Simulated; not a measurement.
## N_Si (+1) in a 64-atom cell of Si (Fd-3m)

How does the lattice of Si (Fd-3m) respond to N_Si at charge +1, and which states lie at the filling edge? The model is a cell of 64 host atoms with 1 Si taken out and 1 N put in.

Program: an electronic-structure code. Level of theory: plane-wave PAW DFT, PBE; relaxation and single points of a defect supercell at fixed charge in a uniform background. Results are calculated unless marked as measured.

## (1) The starting structure

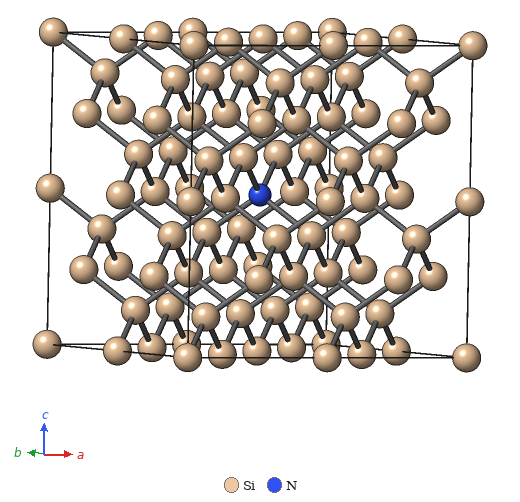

The cell as given, slightly off an axis (silicon light orange, nitrogen blue). Bonds to atoms that aren't drawn are left out. Some periodic images of atoms are drawn too.

The cell holds 64 atoms: 63 Si and 1 N. Cell: a = 10.939 Å, b = 10.939 Å, c = 10.939 Å, α = 90.0°, β = 90.0°, γ = 90.0°. It derives from Si (space group Fd-3m). Nearest the centre at fractional (0.500, 0.500, 0.500): N57 at 0.00 Å, Si23 at 2.37 Å, Si38 at 2.37 Å, Si16 at 2.37 Å, Si61 at 2.37 Å, Si60 at 3.87 Å, Si19 at 3.87 Å, Si12 at 3.87 Å. The cell carries charge +1.

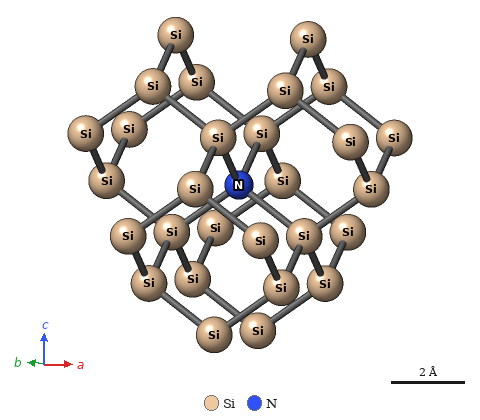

The atoms within 5 Å of the centre.

As a file:

```xyz
64
Lattice="10.9391 0.0000 0.0000 0.0000 10.9391 0.0000 0.0000 0.0000 10.9391" Properties=species:S:1:pos:R:3 pbc="T T T"
Si    0.0000    0.0000    0.0000
Si    0.0000    2.7348    2.7348
Si    2.7348    0.0000    2.7348
Si    2.7348    2.7348    0.0000
Si    1.3674    1.3674    1.3674
Si    1.3674    4.1022    4.1022
Si    4.1022    1.3674    4.1022
Si    4.1022    4.1022    1.3674
Si    0.0000    0.0000    5.4695
Si    0.0000    2.7348    8.2043
Si    2.7348    0.0000    8.2043
Si    2.7348    2.7348    5.4695
Si    1.3674    1.3674    6.8369
Si    1.3674    4.1022    9.5717
Si    4.1022    1.3674    9.5717
Si    4.1022    4.1022    6.8369
Si    0.0000    5.4695    0.0000
Si    0.0000    8.2043    2.7348
Si    2.7348    5.4695    2.7348
Si    2.7348    8.2043    0.0000
Si    1.3674    6.8369    1.3674
Si    1.3674    9.5717    4.1022
Si    4.1022    6.8369    4.1022
Si    4.1022    9.5717    1.3674
Si    0.0000    5.4695    5.4695
Si    0.0000    8.2043    8.2043
Si    2.7348    5.4695    8.2043
Si    2.7348    8.2043    5.4695
Si    1.3674    6.8369    6.8369
Si    1.3674    9.5717    9.5717
Si    4.1022    6.8369    9.5717
Si    4.1022    9.5717    6.8369
Si    5.4695    0.0000    0.0000
Si    5.4695    2.7348    2.7348
Si    8.2043    0.0000    2.7348
Si    8.2043    2.7348    0.0000
Si    6.8369    1.3674    1.3674
Si    6.8369    4.1022    4.1022
Si    9.5717    1.3674    4.1022
Si    9.5717    4.1022    1.3674
Si    5.4695    0.0000    5.4695
Si    5.4695    2.7348    8.2043
Si    8.2043    0.0000    8.2043
Si    8.2043    2.7348    5.4695
Si    6.8369    1.3674    6.8369
Si    6.8369    4.1022    9.5717
Si    9.5717    1.3674    9.5717
Si    9.5717    4.1022    6.8369
Si    5.4695    5.4695    0.0000
Si    5.4695    8.2043    2.7348
Si    8.2043    5.4695    2.7348
Si    8.2043    8.2043    0.0000
Si    6.8369    6.8369    1.3674
Si    6.8369    9.5717    4.1022
Si    9.5717    6.8369    4.1022
Si    9.5717    9.5717    1.3674
N     5.4695    5.4695    5.4695
Si    5.4695    8.2043    8.2043
Si    8.2043    5.4695    8.2043
Si    8.2043    8.2043    5.4695
Si    6.8369    6.8369    6.8369
Si    6.8369    9.5717    9.5717
Si    9.5717    6.8369    9.5717
Si    9.5717    9.5717    6.8369
```

The host's dielectric constants go in as inputs: 12.98 for the electrons alone, 12.98 with the ions, from a response run on this crystal (DFPT, PBE) at that run's own cell.

The cell's shortest repeat is 10.9 Å.

Spin is on, and the cell's moment is fixed at 2 μB.

## (2) Relaxation, PBE

Each atom starts 0.03 Å or so off its site in a random direction: a symmetric start keeps its symmetry, and would miss off-centre moves and Jahn–Teller distortions. Forces are taken at the zone centre alone. The cell holds 1 electron fewer than the neutral one, with a uniform background that keeps it neutral on the whole. The moment is locked at 2 μB to get this spin state; other moments, where tried, are runs of their own.

Contents of qp1_M2.relax_smeared/input.yaml:

```yaml
crystal:
  lattice:
    - [5.46954298, 0.0, 0.0]
    - [0.0, 5.46954298, 0.0]
    - [0.0, 0.0, 5.46954298]
  atoms:
    - { symbol: Si, position: [0.0, 0.0, 0.0] }
    - { symbol: Si, position: [0.0, 0.5, 0.5] }
    - { symbol: Si, position: [0.5, 0.0, 0.5] }
    - { symbol: Si, position: [0.5, 0.5, 0.0] }
    - { symbol: Si, position: [0.25, 0.25, 0.25] }
    - { symbol: Si, position: [0.25, 0.75, 0.75] }
    - { symbol: Si, position: [0.75, 0.25, 0.75] }
    - { symbol: Si, position: [0.75, 0.75, 0.25] }
  supercell: [2, 2, 2]
  defects: [{ substitution: { at: 56, symbol: "N" } }]
total_charge: 1
basis:
  ecutwfc: 420
  xc_grid: 2
hamiltonian:
  xc: pbe
  pseudopotentials: { kind: paw, paw: { folder: soft_1 } }
kpoints:
  mp_grid: { grid: [1, 1, 1] }
magnetization:
  spin_polarized: true
  initial_magnetization: 2
  spin_locking: { lock_magnetization: hard }
scf:
  occupations: { method: fermi_dirac, width: 0.01 }
  max_iter: 100
output:
  forces: true
  charged_corrections: { epsilon: 12.98, static_epsilon: 12.98 }
relax:
  f_tol: 0.008
  max_steps: 80
  random_displacement: { amplitude: 0.03, seed: 6 }
checkpoint:
  write: "../qp1_M2.relax_smeared.run"
  compress: false
  write_wavefunctions: true
  write_every: 100000
```

On the command line:

```
> dft run input.yaml --threads 4 --pin off --max-ram 7536MiB --backend cpu --events-out ev --progress --plain --runs-dir out
```

Numbers of over 12 decimals in the logs are rounded to 6 here.

Log:

```text
[... repeated set-up lines and file paths are left out, and long positions are rounded to six places ...]
Engine: dft, aarch64-unknown-linux-gnu
Pseudopotentials: kind: paw
Pseudopotential: Si, paw, valence charge 4, recommended cutoff 420 eV (normal), soft_1/Si.paw
Pseudopotential: N, paw, valence charge 5, recommended cutoff 420 eV (normal), soft_1/N.paw
Functional definition: PBE
  parameter kappa = 0.804
  parameter beta = 0.066725
  exchange = pbe_x(kappa = kappa, mu = beta*pi^2/3)
  correlation = pbe_c(beta = beta)
Crystal: 64 atoms, lattice volume = 1309.010 Å³
Basis set: ecut = 420 eV, 25677 PW (Γ), exchange–correlation on 150×150×150 points (8 copies of the dense FFT grid, shifted against one another)
Bands: 193, of which v1, the nominal top of the filled ones, is band 128 counted from 1 (127 counted from 0)
Symmetry: 1 space group operations
k-points: 1
Non-local potential: Si, projectors of the file, l = 0: 2, l = 1: 2, l = 2: 1
Non-local potential: N, projectors of the file, l = 0: 2, l = 1: 2, l = 2: 1
PAW form: soft (Blöchl's): semilocal exchange-correlation on the pseudo side does not see the compensation charge
PAW one-centre angular grid: Si, 110 points (default); XC on 64 Gauss nodes
PAW one-centre angular grid: N, 110 points (default); XC on 64 Gauss nodes
Initial density: superposition of atomic densities (chi_scale 0.1, normalization cell, long waves kept (reshape's long-wave potential 0.40 eV rms))
Starting moments: Σ|m| = 2 μB on 64 of 64 sites
Initial wavefunctions: pseudopotential atomic-orbital guess
Functional: x = pbe(κ = 0.804, μ = 0.219515), c = pbe(β = 0.066725)
SCF iter   1: F=—  HF=-40446.525473 eV  |F-HF|=—  |Δ(HF+E_count)|=         —  Δρ=2.80e-2 (↑2.61e-2 ↓2.80e-2)  dr2=6.52e1  dr2_m=7.81e-2  M=2.000 μB ∫|m|=2.001 μB  β_m=0.30  ethr=3.10e-3  ⟨swp⟩=7.0  Hψ=1944  notcnv=0  defer=52
preconditioner: auto → Resta (q_TF=auto, 2.079 Å⁻¹)  ε∞=5.2  [insulator: Δε(μ)=0.068 eV  Ē_g=7.992 eV  σ=0.010 eV  W_gap=0.94  n_scr=202 (ndim 8)  ℏωp=16.4 eV  f_vac=0.000  D(μ)=6.58/eV (n_scr^D=18)  ε∞_Penn≈5.2]
spin=Collinear: Resta preconditioning applied to the charge; magnetization (m = ρ↑ − ρ↓) channel mixes plain (no charge-response kernel on spin).
SCF iter   2: F=—  HF=-40440.581343 eV  |F-HF|=—  |Δ(HF+E_count)|=    5.94e0  Δρ=1.87e-2 (↑1.87e-2 ↓1.86e-2)  dr2=1.88e1  dr2_m=7.63e-3  M=2.000 μB ∫|m|=2.002 μB  β_m=0.39  ethr=3.10e-3  ⟨swp⟩=3.0  Hψ=816  notcnv=0  defer=107
SCF iter   3: F=—  HF=-40438.102874 eV  |F-HF|=—  |Δ(HF+E_count)|=    2.48e0  Δρ=1.21e-2 (↑1.21e-2 ↓1.21e-2)  dr2=8.68e0  dr2_m=3.50e-3  M=2.000 μB ∫|m|=2.011 μB  β_m=0.60  ethr=3.10e-3  ⟨swp⟩=2.0  Hψ=701  notcnv=0  defer=111
SCF iter   4: F=—  HF=-40436.409295 eV  |F-HF|=—  |Δ(HF+E_count)|=    1.69e0  Δρ=2.03e-3 (↑1.95e-3 ↓2.03e-3)  dr2=3.13e-1  dr2_m=6.68e-4  M=2.000 μB ∫|m|=2.061 μB  β_m=0.61  ethr=3.10e-3  ⟨swp⟩=2.0  Hψ=380  notcnv=0  defer=111
SCF iter   5: F=—  HF=-40436.448414 eV  |F-HF|=—  |Δ(HF+E_count)|=   3.91e-2  Δρ=8.48e-4 (↑8.23e-4 ↓8.48e-4)  dr2=3.64e-2  dr2_m=2.42e-4  M=2.000 μB ∫|m|=2.077 μB  β_m=0.80  ethr=1.22e-4  ⟨swp⟩=3.0  Hψ=638  notcnv=0  defer=116
SCF iter   6: F=—  HF=-40436.494935 eV  |F-HF|=—  |Δ(HF+E_count)|=   4.65e-2  Δρ=1.69e-4 (↑1.69e-4 ↓1.56e-4)  dr2=3.11e-3  dr2_m=1.57e-5  M=2.000 μB ∫|m|=2.083 μB  β_m=0.81  ethr=1.42e-5  ⟨swp⟩=3.0  Hψ=552  notcnv=0  defer=116
SCF iter   7: F=—  HF=-40436.497442 eV  |F-HF|=—  |Δ(HF+E_count)|=   2.51e-3  Δρ=5.39e-5 (↑4.49e-5 ↓5.39e-5)  dr2=1.76e-4  dr2_m=7.18e-6  M=2.000 μB ∫|m|=2.084 μB  β_m=0.89  ethr=1.21e-6  ⟨swp⟩=2.5  Hψ=539  notcnv=0  defer=116
SCF iter   8: F=—  HF=-40436.496923 eV  |F-HF|=—  |Δ(HF+E_count)|=   5.19e-4  Δρ=2.23e-5 (↑1.38e-5 ↓2.23e-5)  dr2=2.67e-5  dr2_m=1.55e-6  M=2.000 μB ∫|m|=2.084 μB  β_m=0.93  ethr=6.87e-8  ⟨swp⟩=2.0  Hψ=584  notcnv=0  defer=116
SCF iter   9: F=—  HF=-40436.496941 eV  |F-HF|=—  |Δ(HF+E_count)|=   1.76e-5  Δρ=7.78e-6 (↑4.90e-6 ↓7.78e-6)  dr2=1.82e-6  dr2_m=3.49e-7  M=2.000 μB ∫|m|=2.084 μB  β_m=0.97  ethr=1.04e-8  ⟨swp⟩=2.0  Hψ=584  notcnv=0  defer=116
SCF iter  10: F=—  HF=-40436.496942 eV  |F-HF|=—  |Δ(HF+E_count)|=   9.52e-7  Δρ=2.47e-6 (↑2.47e-6 ↓2.07e-6)  dr2=1.49e-7  dr2_m=5.33e-8  M=2.000 μB ∫|m|=2.084 μB  β_m=0.98  ethr=6.25e-10  ⟨swp⟩=4.0  Hψ=1027  notcnv=0
SCF iter  11: F=—  HF=-40436.496942 eV  |F-HF|=—  |Δ(HF+E_count)|=   5.44e-8  Δρ=1.61e-6 (↑5.95e-7 ↓1.61e-6)  dr2=6.04e-8  dr2_m=1.26e-8  M=2.000 μB ∫|m|=2.084 μB  β_m=0.99  ethr=5.81e-11  ⟨swp⟩=3.5  Hψ=907  notcnv=0
SCF iter  12: F=-40436.496942 eV  HF=-40436.496942 eV  |F-HF|=1.93e-9  |Δ(HF+E_count)|=   1.20e-8  Δρ=3.97e-7 (↑2.75e-7 ↓3.97e-7)  dr2=3.75e-9  dr2_m=1.22e-9  M=2.000 μB ∫|m|=2.084 μB  ethr=2.36e-11  ⟨swp⟩=3.0  Hψ=792  notcnv=0
SCF 1 converged in 12 iterations: F = -40436.496942 eV  dr2 = 3.75e-9
  greatest PAW one-centre occupation: 0.841 electrons in one spin orbital (limit 2), on the N atom at site 56 (counted from 0), in its partial waves of l = 0
relax step   1: F+E_penalty+E_count = -40436.49694164 eV  Δ(F+E_penalty+E_count) = +0.000e0 eV  max|allowed force component| = 1.319e0 eV/Å  Δτ_max = 0.0000 Å  (12 SCF iters, dr2 threshold 1.60e-6 eV, accepted)
[... the SCF cycles and remarks between the steps are left out from here to the last step ...]
relax step   2: F+E_penalty+E_count = -40437.91845540 eV  Δ(F+E_penalty+E_count) = -1.422e0 eV  max|allowed force component| = 6.600e-1 eV/Å  Δτ_max = 0.1971 Å  (6 SCF iters, dr2 threshold 1.00e-4 eV, accepted)
relax step   3: F+E_penalty+E_count = -40437.92250135 eV  Δ(F+E_penalty+E_count) = -4.046e-3 eV  max|allowed force component| = 6.572e-1 eV/Å  Δτ_max = 0.0012 Å  (3 SCF iters, dr2 threshold 2.72e-5 eV, accepted)
relax step   4: F+E_penalty+E_count = -40438.22913286 eV  Δ(F+E_penalty+E_count) = -3.066e-1 eV  max|allowed force component| = 4.047e-1 eV/Å  Δτ_max = 0.1958 Å  (6 SCF iters, dr2 threshold 1.00e-4 eV, accepted)
relax step   5: F+E_penalty+E_count = -40438.26316148 eV  Δ(F+E_penalty+E_count) = -3.403e-2 eV  max|allowed force component| = 9.611e-2 eV/Å  Δτ_max = 0.0577 Å  (6 SCF iters, dr2 threshold 6.21e-5 eV, accepted)
relax step   6: F+E_penalty+E_count = -40438.26700313 eV  Δ(F+E_penalty+E_count) = -3.842e-3 eV  max|allowed force component| = 2.383e-2 eV/Å  Δτ_max = 0.0152 Å  (7 SCF iters, dr2 threshold 5.77e-7 eV, accepted)
relax step   7: F+E_penalty+E_count = -40438.26772775 eV  Δ(F+E_penalty+E_count) = -7.246e-4 eV  max|allowed force component| = 1.707e-2 eV/Å  Δτ_max = 0.0090 Å  (7 SCF iters, accepted)
SCF iter   1: F=—  HF=-40438.268452 eV  |F-HF|=—  |Δ(HF+E_count)|=         —  Δρ=4.38e-5 (↑4.21e-5 ↓4.38e-5)  dr2=7.38e-5  dr2_m=1.23e-6  M=2.000 μB ∫|m|=2.109 μB  β_m=0.30  ethr=2.75e-7  ⟨swp⟩=4.5  Hψ=899  notcnv=0  defer=116
SCF iter   2: F=—  HF=-40438.268460 eV  |F-HF|=—  |Δ(HF+E_count)|=   7.78e-6  Δρ=3.20e-5 (↑3.07e-5 ↓3.20e-5)  dr2=3.63e-5  dr2_m=7.43e-7  M=2.000 μB ∫|m|=2.109 μB  β_m=0.65  ethr=2.88e-8  ⟨swp⟩=1.0  Hψ=444  notcnv=0  defer=116
SCF iter   3: F=—  HF=-40438.267815 eV  |F-HF|=—  |Δ(HF+E_count)|=   6.45e-4  Δρ=6.13e-6 (↑6.13e-6 ↓6.04e-6)  dr2=2.06e-6  dr2_m=3.73e-8  M=2.000 μB ∫|m|=2.109 μB  β_m=0.62  ethr=1.42e-8  ⟨swp⟩=2.0  Hψ=524  notcnv=0  defer=116
SCF iter   4: F=—  HF=-40438.267815 eV  |F-HF|=—  |Δ(HF+E_count)|=   8.85e-8  Δρ=2.75e-6 (↑2.44e-6 ↓2.75e-6)  dr2=3.62e-7  dr2_m=1.35e-8  M=2.000 μB ∫|m|=2.109 μB  β_m=0.62  ethr=8.05e-10  ⟨swp⟩=2.0  Hψ=528  notcnv=0  defer=116
iter 5 did not close the SCF: its close was put off for a magnetic moment that had not settled (scf_convergence_deferred on its scf_iter line)
SCF iter   5: F=-40438.267815 eV  HF=-40438.267815 eV  |F-HF|=1.42e-8  |Δ(HF+E_count)|=   1.31e-8  Δρ=9.80e-7 (↑7.55e-7 ↓9.80e-7)  dr2=2.57e-8  dr2_m=4.38e-9  M=2.000 μB ∫|m|=2.109 μB  β_m=0.78  ethr=2.50e-11  ⟨swp⟩=4.0  Hψ=1138  notcnv=0
iter 6 did not close the SCF: its close was put off for a magnetic moment that had not settled (scf_convergence_deferred on its scf_iter line)
SCF iter   6: F=-40438.267815 eV  HF=-40438.267815 eV  |F-HF|=1.96e-9  |Δ(HF+E_count)|=   2.39e-8  Δρ=3.10e-7 (↑2.11e-7 ↓3.10e-7)  dr2=2.14e-9  dr2_m=5.48e-10  M=2.000 μB ∫|m|=2.109 μB  β_m=0.89  ethr=1.00e-11  ⟨swp⟩=1.5  Hψ=923  notcnv=0
SCF iter   7: F=-40438.267815 eV  HF=-40438.267815 eV  |F-HF|=1.46e-11  |Δ(HF+E_count)|=   3.37e-9  Δρ=8.97e-8 (↑6.16e-8 ↓8.97e-8)  dr2=2.86e-10  dr2_m=4.53e-11  M=2.000 μB ∫|m|=2.109 μB  ethr=1.00e-12  ⟨swp⟩=1.0  Hψ=922  notcnv=0
SCF 8 converged in 7 iterations: F = -40438.267815 eV  dr2 = 2.86e-10
relax step   8: F+E_penalty+E_count = -40438.26781508 eV  Δ(F+E_penalty+E_count) = -8.734e-5 eV  max|allowed force component| = 7.413e-3 eV/Å  Δτ_max = 0.0032 Å  (7 SCF iters, accepted)
NSCF: frozen V_eff on 1 k-points
the band table was solved once a step of the walk had ended and its energy, with any forces and stress, was formed, with the checks that follow a solve (2368 applications of the Hamiltonian). They found nothing against the state; [...]
SCF converged after 7 iterations
Stability checked in part: among states of this total moment the steps that led to this state did not find it unstable. No probe was made; neither looks for a lower state of another moment (fixed_total_moment; see scf.lower_state_search)
Magnetization: 2.0000 μB (129.0000 up, 127.0000 down)
Absolute magnetization: 2.1128 μB (∫|ρ↑−ρ↓|, with the PAW one-centre terms)
Spin contamination: 0.0019 ħ² per cell (⟨S²⟩ above its minimum at these occupations)
Per-site moments (μB) at R_I (Å): [(0.00868594, 0.974776), (0.00846334, 0.974880), (0.00847042, 0.974710), [... 61 left out ...]
Free energy (F): -40438.267815 eV
Harris-Foulkes:  -40438.267815 eV  (|F-HF|=1.46e-11)
Internal energy: -40438.266787 eV  (E = F + TS)
E sigma→0 (E₀):  -40438.267301 eV
Entropy (-TS):   -0.001028 eV (-0.016 meV/atom)
Fermi energy:    5.980919 (↑ 6.300954, ↓ 5.968474) eV
--- Per-component energies (eV) ---
  E_band       = 233.920114
  E_kinetic    = 2654.021263
  E_local      = -1943.604528  (includes V_loc(G=0)·N_el)
  E_nonlocal   = 1451.944479
  E_hartree    = 618.665220
  E_xc         = -3586.594238
  E_vxc        = -3045.490405  (∫ρ·V_xc dr)
  E_paw        = -32355.787781  (= ΣΔE_a)
  E_vpaw       = -120.284221  (= ΣTr[D̂ρ^β])
  E_aug_tail   = 0.003112  (compensation charges beyond the density's cutoff)
  E_ewald      = -7276.914315
  E_smearing   = -0.001028  (= −TS)
  E_closure    = 0.000000  (closes the sum)
  E_deformation_potential = 12.181389  (in the stress; not in F)
  Σ components = -40438.267815   (vs F -40438.267815, Δ=0.00e0)
--- Forces (eV/Å), atoms counted from 1 ---
  atom   1  Si     0.00060054    -0.00023846    -0.00002631
  atom   2  Si     0.00079747    -0.00091863    -0.00068237
  [... 9 atoms left out ...]
  atom  12  Si     0.00075042    -0.00054158    -0.00089016
  [... 3 atoms left out ...]
  atom  16  Si    -0.00232881    -0.00116633     0.00167029
  [... 2 atoms left out ...]
  atom  19  Si     0.00155940    -0.00092215     0.00021299
  [... 3 atoms left out ...]
  atom  23  Si    -0.00277161     0.00229288    -0.00175103
  [... 4 atoms left out ...]
  atom  28  Si     0.00099953    -0.00039135    -0.00016665
  [... 9 atoms left out ...]
  atom  38  Si    -0.00185207     0.00137190     0.00122284
  [... 3 atoms left out ...]
  atom  42  Si    -0.00104175    -0.00040017    -0.00017712
  [... 1 atom left out ...]
  atom  44  Si     0.00041350    -0.00069173    -0.00032779
  [... 12 atoms left out ...]
  atom  57  N      0.00741318     0.00120174     0.00365920
  [... 3 atoms left out ...]
  atom  61  Si    -0.00291630    -0.00202420    -0.00245222
  [... 3 atoms left out ...]
  max |Σ_I F_I| component: 2.43e-6 eV/Å
--- Charged-cell corrections in eV (Makov–Payne, q = +1.000 e, ε = 12.980) ---
  F (periodic)     = -40438.267815  (uncorrected; the corrections below are reported, never added to it)
  E_corr1          = +0.143870  (monopole, q²α_M/2εL)
  F Makov-Payne    = -40438.123945  (F + E_corr1; no measured alignment; for a localised charge, not one spread in a band: unchecked)
  no potential alignment in this run, which stands beside a crystal: run the host's input off dft write-host-input, and read the two finished runs by dft place-levels (neither reads a slab, a wire or a sheet, whose cell leaves a vacuum)
--- Band table (eV) ---
  k-point 0 ↑: bands = ["-9.9787", "-5.7236", "-4.7670", "-4.7670", [... 185 left out ...] "10.4768", "10.6368", "10.6369", "10.6373"]
  k-point 0 ↓: bands = ["-9.8531", "-5.6967", "-4.7327", "-4.7327", [... 185 left out ...] "10.5170", "10.6788", "10.6789", "10.6807"]
--- Relaxed structure (8 steps of the walk, 8 accepted, 0 SCFs on fresh bases) ---
  F+E_penalty+E_count = -40438.26781508 eV   max|allowed force component| = 7.413e-3 eV/Å
  atoms:
    - { symbol: Si, position: [2.297690876094349e-5, 0.000364, -5.965011617964834e-5] }
    - { symbol: Si, position: [-0.000644, 0.250476, 0.250044] }
    [... 9 atoms left out ...]
    - { symbol: Si, position: [0.256397, 0.256691, 0.499438] }
    [... 3 atoms left out ...]
    - { symbol: Si, position: [0.392281, 0.391812, 0.607663] }
    [... 2 atoms left out ...]
    - { symbol: Si, position: [0.256364, 0.499853, 0.256253] }
    [... 3 atoms left out ...]
    - { symbol: Si, position: [0.392263, 0.608094, 0.391364] }
    [... 4 atoms left out ...]
    - { symbol: Si, position: [0.256081, 0.744303, 0.500184] }
    [... 9 atoms left out ...]
    - { symbol: Si, position: [0.609256, 0.391112, 0.390685] }
    [... 3 atoms left out ...]
    - { symbol: Si, position: [0.500584, 0.256733, 0.743555] }
    [... 1 atom left out ...]
    - { symbol: Si, position: [0.744111, 0.256286, 0.500524] }
    [... 12 atoms left out ...]
    - { symbol: N, position: [0.499368, 0.500852, 0.500364] }
    [... 3 atoms left out ...]
    - { symbol: Si, position: [0.608605, 0.608135, 0.607714] }
    [... 3 atoms left out ...]
```

Wall time 72 s (4 threads of Arm Neoverse V2, shared host); peak memory 1.6 GiB.

[end of part 1 of 2]

[Logs are printed without paths, hosts, clocks, repeated set-up lines and the standing remarks that a program may print on its own settings, such as how far it seeks lower states.]

[Hosts, paths, dates, database ids (printed as entryN), source tags and the programs' standing remarks are cut or masked in the printed files.]

[A defect's name tells the site on which it was built; relaxed atoms can leave that site.]

[For some hosts the program warned that the k-mesh of the response run may be too coarse for force constants and the static dielectric constant; such warnings are not shown here.]
